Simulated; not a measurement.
# The band structure of TlBr

TlBr, cubic, space group Pm3̄m (No. 221); a = 3.980 Å. These bands were taken from a PBEsol calculation by the program (a plane-wave cutoff of 300 eV and 6 × 6 × 6 k-points). Dots are the computed points. Zero is the top of the valence band.

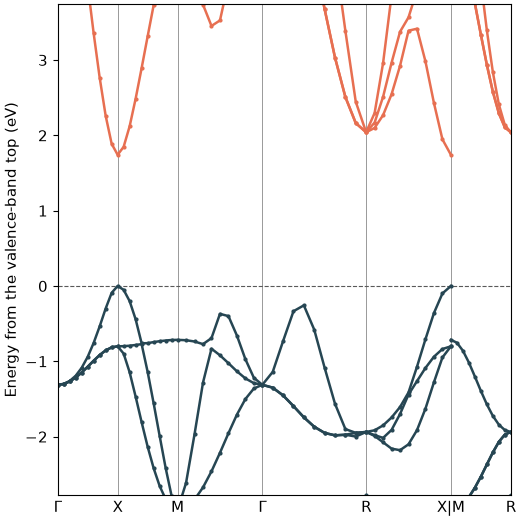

Both band edges lie at X on this path. The gap is 1.74 eV and direct on this path, to within 0.01 eV. PBEsol as a rule gives too small a gap, so the measured one is probably larger. No spin–orbit coupling is included, which for Tl changes the bands noticeably.

| point | highest filled (eV) | lowest empty (eV) | difference (eV) |
| --- | --- | --- | --- |
| Γ | −1.31 | 6.88 | 8.19 |
| X | 0.00 | 1.74 | 1.74 |
| M | −0.71 | 4.81 | 5.52 |
| R | −1.94 | 2.04 | 3.98 |

Some of these levels lie outside the frame of the plot.

Cost of the run (SCF, optical response and bands, PBEsol, TlBr, 2 atoms, k-mesh 6×6×6, cutoff 300 eV, dense mesh 8×8×8): 19 s of wall time on 4 threads of Intel Xeon at 2.50GHz (Skylake/Cascade Lake), shared host.
